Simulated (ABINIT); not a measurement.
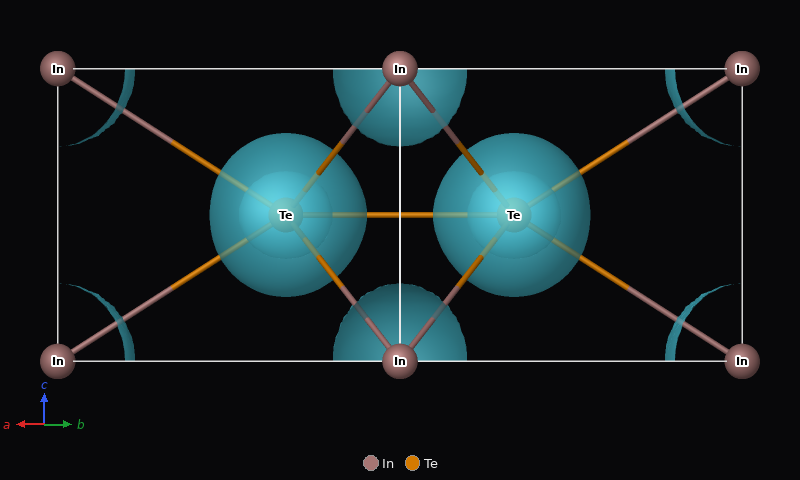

The picture shows: InTe2. Isosurface of the valence charge density (pseudo) at 0.4 e/Å³ (cyan), seen along [110]. Sticks mark near contacts.

Space group P6/mmm; a structure from a database of computed crystals, not necessarily the ambient phase; a generated structure, not necessarily the stable one.

Method: ABINIT Kohn-Sham DFT of a periodic cell, RPBE, JTH PAW PBE v2.0 in ABINIT.

In a PAW calculation such maps are meaningful between the atoms, not at the nuclei.

Input

```
pp_dirpath "./"
pseudos "In.GGA_PBE-JTH.xml, Te.GGA_PBE-JTH.xml"

acell 5.33786009 5.3378600927 3.95619991 Angstrom
rprim
     1.0000000000     0.0000000000     0.0000000000
    -0.5000000007     0.8660254034     0.0000000000
     0.0000000000     0.0000000000     1.0000000000
ntypat 2
znucl 49 52
natom 3
typat 1 2 2
xred
     0.0000000000     0.0000000000     0.0000000000
     0.6666666700     0.3333333300     0.5000000000
     0.3333333300     0.6666666700     0.5000000000
chkprim 0
chksymtnons 0
tolsym 1.0e-6

ecut 17.0
pawecutdg 34.0

kptopt 1
ngkpt 6 6 7
nshiftk 1
shiftk 0.0 0.0 0.0

ixc 15

nband 17
occopt 3
tsmear 0.00183747

nstep 100
tolvrs 1.0e-9

iomode 3
prtwf 0
prteig 0
prtebands 0
prtden 1
prtvha 1
prtvclmb 1
prtpot 1
```

Command:

```sh
abinit run.abi > log 2>&1
```

Below, planes, directions and counts refer to the conventional cell (a = 5.34 Å, b = 5.34 Å, c = 3.96 Å, α = 90.00°, β = 90.00°, γ = 120.00°).

Question: Which contacts does the surface bridge?

Answer: At this value the density breaks into separate islands; it holds about 55 % of the electrons treated as valence. It bridges none of the near contacts. It is pinched off along the shortest Te–Te (3.08 Å) and In–Te (3.66 Å) contacts. On the grid the lowest density along these lines, outside the cores, is 0.25 e/Å³ (Te–Te, 3.08 Å) and 0.09 e/Å³ (In–Te, 3.66 Å).

The RPBE single point behind this (3 atoms in its input) needed 31 s (wall time) on one thread of Arm Neoverse V2. The host was shared, so the time is rough.
